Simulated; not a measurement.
# Angle-resolved view of the (111) face of bcc Li (18-atom slab), part 2 of 2

Wanted: the bands by layer, the work function or ionisation potential, and valence spectra of the (111) face of bcc Li (18-atom slab).

DFT, PBEsol, plane-wave PAW, default files, scalar-relativistic.

So far, work function, upper face (eV): step 3 (relaxing the atoms) 2.90.

**4. Bands by layer**

The main run: bands along the zone's path, each state's share in the top and middle regions, the DOS and the planar potential.

Contents of input.yaml:

```yaml
crystal:
  lattice:
    - [4.9628996544, 0.0, 0.0]
    - [2.4814498272, 4.2979971772, 0.0]
    - [0.0, 0.0, 30.2218100472]
  atoms:
    - { symbol: Li, position: [0.0, 0.0, 0.7777004967] }
    - { symbol: Li, position: [0.3333333333, 0.3333333333, 0.7391381592] }
    - { symbol: Li, position: [0.6666666667, 0.6666666667, 0.7171672647] }
    - { symbol: Li, position: [0.0, 0.0, 0.6820448465] }
    - { symbol: Li, position: [0.3333333333, 0.3333333333, 0.6451594199] }
    - { symbol: Li, position: [0.6666666667, 0.6666666667, 0.6169412216] }
    - { symbol: Li, position: [0.0, 0.0, 0.58380104] }
    - { symbol: Li, position: [0.3333333333, 0.3333333333, 0.550280624] }
    - { symbol: Li, position: [0.6666666667, 0.6666666667, 0.516760208] }
    - { symbol: Li, position: [0.0, 0.0, 0.483239792] }
    - { symbol: Li, position: [0.3333333333, 0.3333333333, 0.449719376] }
    - { symbol: Li, position: [0.6666666667, 0.6666666667, 0.41619896] }
    - { symbol: Li, position: [0.0, 0.0, 0.3830587784] }
    - { symbol: Li, position: [0.3333333333, 0.3333333333, 0.3548405801] }
    - { symbol: Li, position: [0.6666666667, 0.6666666667, 0.3179551535] }
    - { symbol: Li, position: [0.0, 0.0, 0.2828327353] }
    - { symbol: Li, position: [0.3333333333, 0.3333333333, 0.2608618408] }
    - { symbol: Li, position: [0.6666666667, 0.6666666667, 0.2222995033] }
kpoints:
  mp_grid: { grid: [12, 12, 1] }
scf:
  occupations: { method: fermi_dirac, width: 0.05 }
  n_extra_bands: 22
hamiltonian:
  xc: pbesol
  pseudopotentials: { kind: paw }
output:
  forces: true
  write_potential: true
  volumetric_format: []
  efg: { contact_densities: true }
  dos:
    projected:
      site_lists:
        layer_1: [0]
        layer_2: [1]
        layer_3: [2]
        middle: [7, 8, 9, 10]
        other_layers: [3, 4, 5, 6, 11, 12, 13, 14, 15, 16, 17]
    de: 0.05
    e_range: [-30, 12]
    method: { smearing: { sigma: 0.15, scheme: gaussian } }
  eigenstates:
    kpoints:
      - [-0.33333333, 0.33333333, 0.0]
      - [-0.375, 0.3125, 0.0]
      - [-0.41666667, 0.29166667, 0.0]
      - [-0.45833333, 0.27083333, 0.0]
      - [0.5, 0.25, 0.0]
      - [0.45833333, 0.22916667, 0.0]
      # [... 30 more points ...]
      - [-0.375, 0.25, 0.0]
      - [-0.35416667, 0.29166667, 0.0]
    e_range: [-8.0, 4.0]
    unfold:
      supercell_matrix: [[1, 0, 0], [0, 1, 0], [0, 0, 1]]
      layers:
        axis: 3
        edges: [0.089945, 0.300394, 0.421904, 0.578096, 0.699604, 0.910053]
```

Command:

```
$ dft run input.yaml --threads 4 --pin off --max-ram 10240MiB --backend cpu --events-out ev --progress --plain --runs-dir out
```

Numbers of over 12 decimals in the logs are rounded to 6 here.

Log:

```text
[...]
Crystal: 18 atoms, lattice volume = 644.647 Å³
Basis set: ecut = 420 eV, 12575 PW (Γ), exchange–correlation on 72×72×432 points (8 copies of the dense FFT grid, shifted against one another)
Bands: 49, of which v1, the nominal top of the filled ones, is band 27 counted from 1 (26 counted from 0)
Symmetry: 12 space group operations
[...]
k-points: 19 of 144
[...]
SCF iter   1: F=—  HF=-3652.505270 eV  |F-HF|=—  |Δ(HF+E_count)|=         —  Δρ=1.34e-3  dr2=6.68e-2  ethr=1.77e-3  ⟨swp⟩=10.1  Hψ=5675  notcnv=0  defer=61
[...]
SCF iter   6: F=-3652.497991 eV  HF=-3652.497991 eV  |F-HF|=5.20e-8  |Δ(HF+E_count)|=   2.42e-8  Δρ=1.38e-6  dr2=9.40e-8  ethr=1.85e-10  ⟨swp⟩=22.5  Hψ=6842  notcnv=0
SCF 1 converged in 6 iterations: F = -3652.497991 eV  dr2 = 9.40e-8
[...]
SCF converged after 6 iterations
Free energy (F): -3652.497991 eV
[...]
Internal energy: -3652.426926 eV  (E = F + TS)
E sigma→0 (E₀):  -3652.462458 eV
Entropy (-TS):   -0.071065 eV (-3.948 meV/atom)
Fermi energy:    -0.588254 eV
[...]
--- Forces (eV/Å), atoms counted from 1 ---
  atom   1  Li     0.00000000    -0.00000000     0.02554146
  atom   2  Li    -0.00000000    -0.00000000    -0.00270764
  atom   3  Li    -0.00000000    -0.00000000    -0.00925356
  atom   4  Li    -0.00000000    -0.00000000    -0.01620752
  atom   5  Li     0.00000000     0.00000000     0.03417198
  atom   6  Li     0.00000000     0.00000000     0.00942889
  atom   7  Li    -0.00000000    -0.00000000    -0.05132834
  atom   8  Li    -0.00000000    -0.00000000    -0.09619828
  atom   9  Li     0.00000000     0.00000000     0.01643886
  atom  10  Li    -0.00000000    -0.00000000    -0.01643886
  atom  11  Li     0.00000000     0.00000000     0.09619828
  atom  12  Li     0.00000000     0.00000000     0.05132834
  atom  13  Li     0.00000000    -0.00000000    -0.00942889
  atom  14  Li    -0.00000000     0.00000000    -0.03417198
  atom  15  Li     0.00000000     0.00000000     0.01620752
  atom  16  Li    -0.00000000     0.00000000     0.00925356
  atom  17  Li     0.00000000     0.00000000     0.00270764
  atom  18  Li    -0.00000000     0.00000000    -0.02554146
  max |Σ_I F_I| component: 1.39e-17 eV/Å
[...]
atom   1  Li V_zz =    +0.036624   η = 0.0000   by run symmetry: allowed
            electrostatic potential = -158.152416 V   contact ρ = 93.257600 e/Å³
  atom   2  Li V_zz =    +0.065944   η = 0.0000   by run symmetry: allowed
            electrostatic potential = -159.028643 V   contact ρ = 93.332652 e/Å³
  atom   3  Li V_zz =    +0.016311   η = 0.0000   by run symmetry: allowed
            electrostatic potential = -159.197928 V   contact ρ = 93.241545 e/Å³
  atom   4  Li V_zz =    -0.002860   η = 0.0000   by run symmetry: allowed
            electrostatic potential = -159.355231 V   contact ρ = 93.232125 e/Å³
  atom   5  Li V_zz =    +0.020436   η = 0.0000   by run symmetry: allowed
            electrostatic potential = -159.272742 V   contact ρ = 93.279153 e/Å³
  atom   6  Li V_zz =    +0.001516   η = 0.0000   by run symmetry: allowed
            electrostatic potential = -159.246329 V   contact ρ = 93.246870 e/Å³
  atom   7  Li V_zz =    +0.006550   η = 0.0000   by run symmetry: allowed
            electrostatic potential = -159.262966 V   contact ρ = 93.257043 e/Å³
  atom   8  Li V_zz =    +0.006473   η = 0.0000   by run symmetry: allowed
            electrostatic potential = -159.237182 V   contact ρ = 93.267765 e/Å³
  atom   9  Li V_zz =    -0.000777   η = 0.0000   by run symmetry: allowed
            electrostatic potential = -159.191253 V   contact ρ = 93.249469 e/Å³
  atom  10  Li V_zz =    -0.000777   η = 0.0000   by run symmetry: allowed
            electrostatic potential = -159.191253 V   contact ρ = 93.249469 e/Å³
  atom  11  Li V_zz =    +0.006473   η = 0.0000   by run symmetry: allowed
            electrostatic potential = -159.237182 V   contact ρ = 93.267765 e/Å³
  atom  12  Li V_zz =    +0.006550   η = 0.0000   by run symmetry: allowed
            electrostatic potential = -159.262966 V   contact ρ = 93.257043 e/Å³
  atom  13  Li V_zz =    +0.001516   η = 0.0000   by run symmetry: allowed
            electrostatic potential = -159.246329 V   contact ρ = 93.246870 e/Å³
  atom  14  Li V_zz =    +0.020436   η = 0.0000   by run symmetry: allowed
            electrostatic potential = -159.272742 V   contact ρ = 93.279153 e/Å³
  atom  15  Li V_zz =    -0.002860   η = 0.0000   by run symmetry: allowed
            electrostatic potential = -159.355231 V   contact ρ = 93.232125 e/Å³
  atom  16  Li V_zz =    +0.016311   η = 0.0000   by run symmetry: allowed
            electrostatic potential = -159.197928 V   contact ρ = 93.241545 e/Å³
  atom  17  Li V_zz =    +0.065944   η = 0.0000   by run symmetry: allowed
            electrostatic potential = -159.028643 V   contact ρ = 93.332652 e/Å³
  atom  18  Li V_zz =    +0.036624   η = 0.0000   by run symmetry: allowed
            electrostatic potential = -158.152416 V   contact ρ = 93.257600 e/Å³
--- Band table (eV; the first three rows and the last of 19) ---
  k-point 0: bands = [... 23 lower, -1.6053, -0.8577, 0.0030, 0.7619, 1.5797, 1.6537, 1.6537, 1.7232, ... 18 higher]
  k-point 1: bands = [... 23 lower, -1.5614, -0.8162, 0.0383, 0.7854, 0.9555, 1.0808, 1.1783, 1.3089, ... 18 higher]
  k-point 2: bands = [... 23 lower, -1.4303, -0.6932, 0.1307, 0.1730, 0.3761, 0.5822, 0.7801, 0.8127, ... 18 higher]
  k-point 18: bands = [... 23 lower, -1.7937, -1.4134, -1.4134, -1.3968, -0.9101, -0.9101, -0.8779, -0.2737, ... 18 higher]
```

Elapsed: 32 s, on 4 threads of Arm Neoverse V1, shared host; peak memory 1.5 GiB.

This step gave:

```
free energy                                    : -3652.4980 eV
energy at zero smearing                        : -3652.4625 eV
smearing term TS                               : 0.07107 eV
Fermi energy                                   : -0.5883 eV
share of occupied states in no projected shell : 0.0888 of the occupied states in the window
DOS at the Fermi level                         : 8.779 states/eV/cell
```

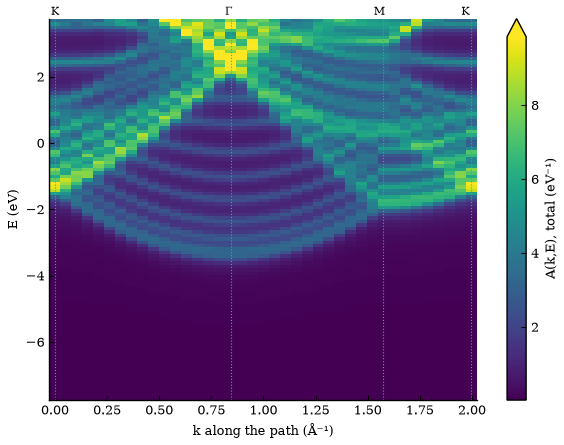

A(k,E), total over k along the path and E. Zero: Fermi level.

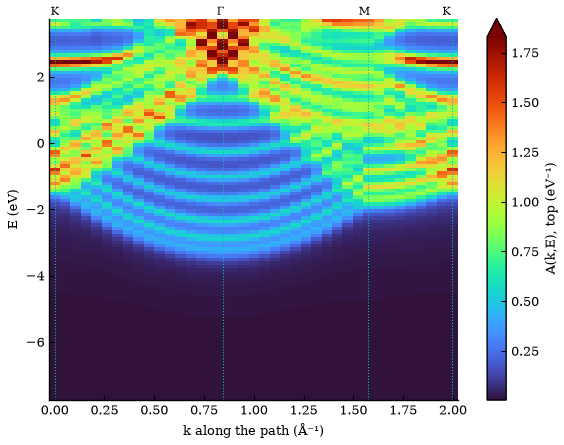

A(k,E), top over k along the path and E. Zero: Fermi level.

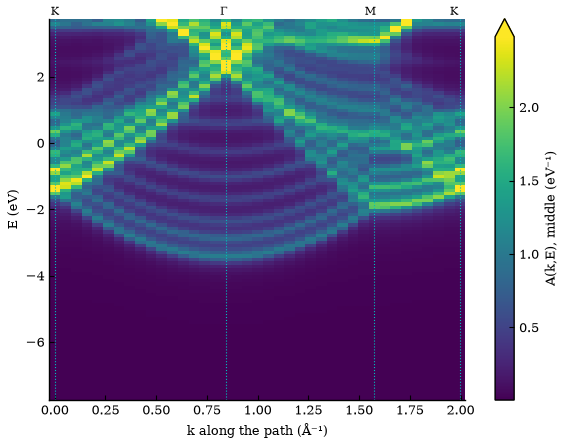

A(k,E), middle over k along the path and E. Zero: Fermi level.

Peaks of A(k,E) at the labelled points: for each region the eleven nearest the zero at most, each over 6 % of that point's highest, and the highest may be left out; weight and spread sum the levels within three half widths or 0.3 eV, so near peaks share levels. Peaks of the spectral function, the first 40 of 88 rows:

```tsv
point	weight on	E (eV)	A (1/eV)	weight near the peak	rms spread of levels (eV)
K	total	-1.24	9.831	9	0.246
K	total	-0.82	8.246	6	0.195
K	total	-0.32	7.551	3	0.015
K	total	0.32	7.197	3	0.022
K	total	0.86	5.478	3	0.162
K	total	1.24	4.299	4	0.216
K	total	2.44	4.521	2	0
K	total	3.6	4.674	3	0.176
K	top	-1.2	1.34	1.274	0.232
K	top	-0.82	1.642	1.098	0.192
K	top	-0.32	1.542	0.625	0.015
K	top	0.32	1.245	0.502	0.021
K	top	0.88	1.039	0.691	0.171
K	top	1.24	1.278	0.992	0.206
K	top	2.44	1.947	0.89	0
K	top	3.6	1.023	0.583	0.16
K	middle	-1.4	2.986	1.488	0.077
K	middle	-0.82	2.545	1.278	0.156
K	middle	-0.32	1.754	0.666	0.014
K	middle	0.34	1.939	0.825	0.023
K	middle	0.86	1.421	0.62	0.097
K	middle	3.6	1.118	0.875	0.187
Γ	total	-3.26	3.33	3	0.238
Γ	total	-2.86	2.818	2	0.185
Γ	total	-2.36	2.584	1	0
Γ	total	-1.7	2.477	1	0
Γ	total	-1.02	2.451	1	0
Γ	total	-0.26	2.432	1	0
Γ	total	0.6	2.517	1	0
Γ	total	1.36	2.83	1	0
Γ	total	2.32	13.28	10	0.153
Γ	total	2.96	10.28	7	0.195
Γ	total	3.56	12.36	6	0.052
Γ	top	-3.22	0.438	0.412	0.219
Γ	top	-2.86	0.568	0.362	0.181
Γ	top	-2.36	0.575	0.23	0
Γ	top	-1.7	0.531	0.216	0
Γ	top	-1.02	0.533	0.219	0
Γ	top	-0.26	0.565	0.235	0
Γ	top	0.6	0.662	0.275	0
```

The DOS has structure finer than the step of the table below, so its rows give means over 0.5 eV, whole bins alone (the curve runs from -5.28 to 3.92 eV). Peaks (eV: height): total 0.33: 11.3, 1.32: 8.61, 2.52: 9.42, 3.52: 14.8; Li 2s -0.78: 7.04, -0.17: 7.24, 2.52: 3.01, 3.52: 4.00; Li 2p* 0.82: 6.93, 1.43: 6.14, 2.52: 6.41, 3.52: 10.8.

* holds the states left over by the projection beside any projected weight of its own. DOS against E, zero at the Fermi level; means over each step; values in states/eV/cell:

```tsv
E (eV)	total	Li 2s	Li 2p*
-4.0	6.0e-4	6.0e-4	0
-3.5	0.548	0.547	0.00105
-3.0	2.51	2.50	0.0121
-2.5	3.80	3.76	0.0429
-2.0	4.77	4.66	0.109
-1.5	5.77	5.51	0.251
-1.0	6.62	6.08	0.539
-0.5	7.45	6.30	1.15
0.0	9.17	6.30	2.87
0.5	10.3	4.76	5.53
1.0	8.57	2.84	5.74
1.5	7.48	2.09	5.39
2.0	5.75	1.58	4.17
2.5	7.52	2.19	5.33
3.0	5.91	1.60	4.31
3.5	12.6	3.32	9.31
```

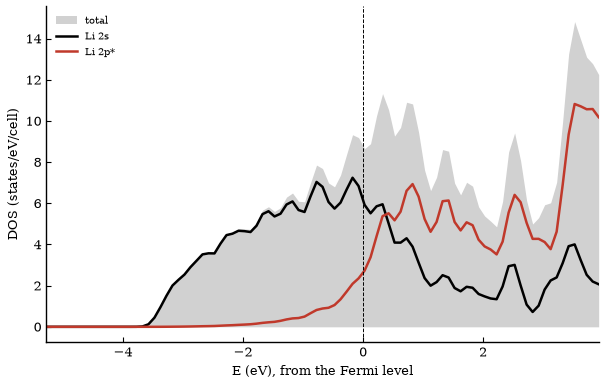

DOS, plotted against E.

Sums over each group's atoms; a table of it gives point samples, which can step over narrow peaks. Table of DOS of the group by E, zero at the Fermi level; values in states/eV:

```tsv
E (eV)	other layers: Li 2s	middle: Li 2s	layer 2: Li 2s	layer 3: Li 2s	layer 1: Li 2s
-4	4.5e-5	2.9e-5	1.4e-6	2.1e-6	0
-3	1.67	0.549	0.0992	0.134	0.0364
-2	2.89	1.01	0.293	0.305	0.169
-1	3.56	1.21	0.328	0.300	0.365
0	3.89	1.25	0.343	0.334	0.480
1	1.56	0.561	0.210	0.180	0.153
2	0.886	0.174	0.0603	0.0628	0.332
3	0.989	0.403	0.0427	0.0717	0.0256
```

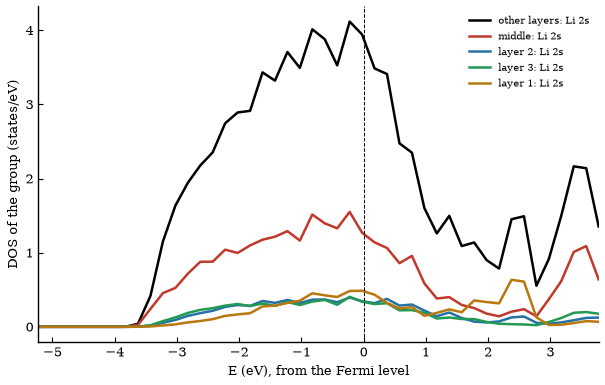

DOS of the group against E.

This run's widths, added to any smearing of the DOS itself: Gaussian 0.1 eV, Lorentzian 0.2 eV. The intensity by binding energy, zero at the Fermi level; values in % of the maximum within 13 eV:

```tsv
binding energy (eV)	21.2 eV	40.8 eV	1253.6 eV	1486.7 eV	9251.7 eV
-1	2.40	2.38	2.37	2.37	2.37
0	56.0	56.3	53.2	53.2	53.0
1	90.8	90.4	91.8	91.8	92.0
2	69.1	65.7	72.1	72.2	72.9
3	34.4	29.5	37.4	37.6	38.7
4	2.16	1.93	2.30	2.30	2.35
5	0.786	0.731	0.822	0.824	0.836
```

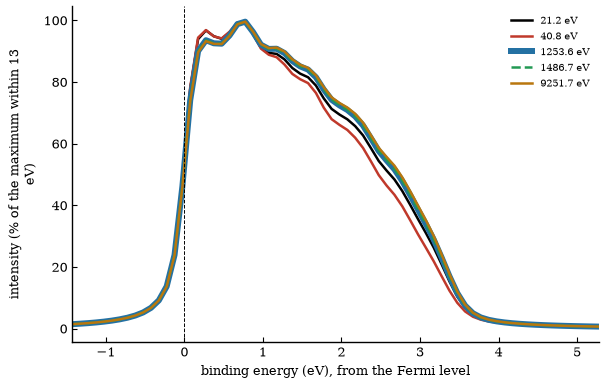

Intensity, plotted against binding energy.

Maxima picked by a test of local sharpness, so broad peaks and shoulders can be missing; peaks within 0.45 eV of a curve's cut are left out. Valence peaks, by row:

```tsv
photon energy (eV)	binding energy (eV)	height (% of the maximum within 13 eV)	main shell	its share (%)
21.2	0.75	100	Li 2s	96.67
21.2	0.25	97.02	Li 2s	93.61
40.8	0.75	100	Li 2s	97.51
40.8	0.25	97.23	Li 2s	95.23
1254	0.75	100	Li 2s	99.92
1254	0.25	93.62	Li 2s	99.85
1487	0.75	100	Li 2s	99.94
1487	0.25	93.57	Li 2s	99.87
9252	0.75	100	Li 2s	99.99
9252	0.3	93.31	Li 2s	99.98
```

The planar mean, electrostatic potential oscillates, so the rows of the table below give means over windows of 2 Å about each position, cut where the curve ends. Its maxima inside the range that stand out by 2 % of the span (Å: eV): 7.3: -0.171, 9.2: -0.282, 10.1: 0.0360, 12.2: -0.486, 13.2: -0.368, 14.1: -0.391, 15.1: -0.397, 16.1: -0.391, 17.1: -0.368, 18.0: -0.486, 20.1: 0.0360, 21.0: -0.282, 22.9: -0.171. Its minima: 6.9: -0.623, 8.3: -1.71, 9.5: -0.555, 11.5: -1.01, 12.6: -0.785, 13.6: -0.775, 14.6: -0.787, 15.7: -0.787, 16.6: -0.775, 17.6: -0.785, 18.7: -1.01, 20.7: -0.555, 22.0: -1.71, 23.4: -0.623.

From the Fermi level. The planar mean, electrostatic potential by z; means over each step:

```tsv
z (Å)	planar mean, electrostatic potential (eV)
0	2.91
2	2.90
4	2.84
6	1.16
8	-0.972
10	-0.419
12	-0.746
14	-0.567
16	-0.570
18	-0.681
20	-0.491
22	-0.974
24	0.842
26	2.80
28	2.90
30	2.91
```

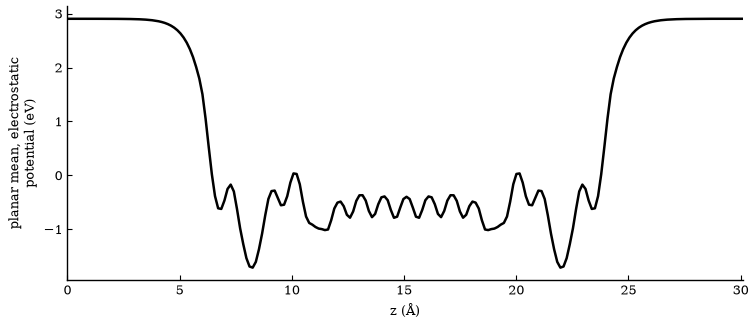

Planar mean, electrostatic potential, plotted against z.

Window up to 3.9 eV. Shell moments, by row:

```tsv
element	shell	occupied states an atom	centre of occupied part (eV)	rms width of occupied part (eV)	centre up to the window's top (eV)	rms width up to the window's top (eV)
Li	2s	0.9111	-1.396	0.9024	-0.1527	1.849
Li	2p*	0.08875	-0.5942	0.5617	2.03	1.369
```

The spectra weight each projected shell by its atomic cross section (Dirac–Hartree–Slater) and angular factor, for unpolarised light with the analyser at 45° from the beam. Broadening, on top of any smearing of the DOS itself: a Gaussian of 0.1 eV and a Lorentzian of 0.2 eV plus 0 times the binding energy (full widths), Fermi edge at 20 K. Each atom is damped by exp[−depth/(λ cos θ)], θ = 45° from the normal, λ from the universal curve. Curves are cut 10 eV under the photon energy, above any shell that the free atom's threshold puts out of reach, or at the lower edge of the window: 5.3 eV at 21.2 eV, 5.3 eV at 40.8 eV, 5.3 eV at 1253.6 eV, 5.3 eV at 1486.7 eV and 5.3 eV at 9251.7 eV. A star in tables and legends marks shells that hold the states left over by the projection (8.9 % of the filled ones), a stand-in for orbitals that the files don't project on. Dipole terms alone, which is rough above 3 keV; no background, satellites or final-state effects.

How the area divides among the shells (%):

```tsv
shell	21.2 eV	40.8 eV	1253.6 eV	1486.7 eV	9251.7 eV
Li 2s	97.3	97.9	99.9	99.9	100.0
Li 2p*	2.7	2.1	0.1	0.1	0.0
```

Cross sections used, in Mb an electron:

```tsv
shell	21.2 eV	40.8 eV	1253.6 eV	1486.7 eV	9251.7 eV
Li 2s	0.47	0.14	1.9e-5	1.1e-5	2.9e-8
Li 2p*	0.075	0.011	6.6e-8	3.3e-8	1.3e-11
```

Regions along c: top from 21.1 to 27.5 Å, middle from 12.8 to 17.5 Å.

States with weight above 0.08 nearest the zero at K of the zone, within the window kept, -3.4 to 3.7 eV (levels that the program groups as degenerate share a row):

```tsv
E (eV)	weight, total	weight, top	weight, middle
-1.21	2.00	0.32	0.18
-1.21	1.00	0.14	0.07
-0.82	2.00	0.44	0.68
-0.81	1.00	0.20	0.34
-0.32	2.00	0.43	0.49
-0.29	1.00	0.19	0.18
0.32	2.00	0.36	0.48
0.36	1.00	0.14	0.34
0.87	1.00	0.17	0.28
0.87	1.00	0.17	0.28
```

States with weight above 0.08 nearest the zero at Γ of the zone, within the window kept, -3.4 to 3.7 eV (levels that the program groups as degenerate share a row):

```tsv
E (eV)	weight, total	weight, top	weight, middle
-2.36	1.00	0.23	0.23
-1.71	1.00	0.22	0.20
-1.02	1.00	0.22	0.23
-0.27	1.00	0.23	0.17
0.59	1.00	0.28	0.20
1.35	1.00	0.28	0.15
2.17	1.00	0.25	0.17
2.24	2.00	0.15	0.76
2.31	2.00	0.12	0.80
2.45	2.00	0.34	0.17
```

States with weight above 0.08 nearest the zero at M of the zone, within the window kept, -3.4 to 3.7 eV (levels that the program groups as degenerate share a row):

```tsv
E (eV)	weight, total	weight, top	weight, middle
-0.82	1.00	0.23	0.26
-0.81	1.00	0.20	0.19
-0.18	1.00	0.21	0.18
-0.18	1.00	0.15	0.32
0.28	1.00	0.06	0.40
0.33	1.00	0.20	0.26
0.51	1.00	0.17	0.07
0.60	1.00	0.26	0.16
0.99	1.00	0.23	0.35
1.19	1.00	0.24	0.18
```

The largest force component on a free atom is 0.034 eV/Å, a little over the usual target of 0.03 eV/Å. At the Fermi level the DOS is 8.78 states/eV a cell.

**5. Summary of results**

```
work function          : 2.91 eV
states held at the top : 2.43 eV at K (44 % on each face)
```

The Fermi level of the (111) face of bcc Li (18-atom slab) lies 2.91 eV below the vacuum. 1 level of weight over 0.3 between −3.0 and 3.0 eV at the labelled points keeps to the outer layers (over 36 % in the top region, under 6 % in the middle), as surface states do; it lies at 2.43 eV (K), an empty state that only inverse or two-photon photoemission would see.

[Logs are printed without paths, hosts, clocks, repeated set-up lines and the standing remarks that a program may print on its own settings, such as how far it seeks lower states.]

[Hosts, paths, dates, database ids (printed as entryN), source tags and the programs' standing remarks are cut or masked in the printed files.]

[Maps of the electrostatic potential energy from the program leave out the sawtooth potential of an applied field or a dipole correction, so their vacuum need not be flat; work functions include it.]
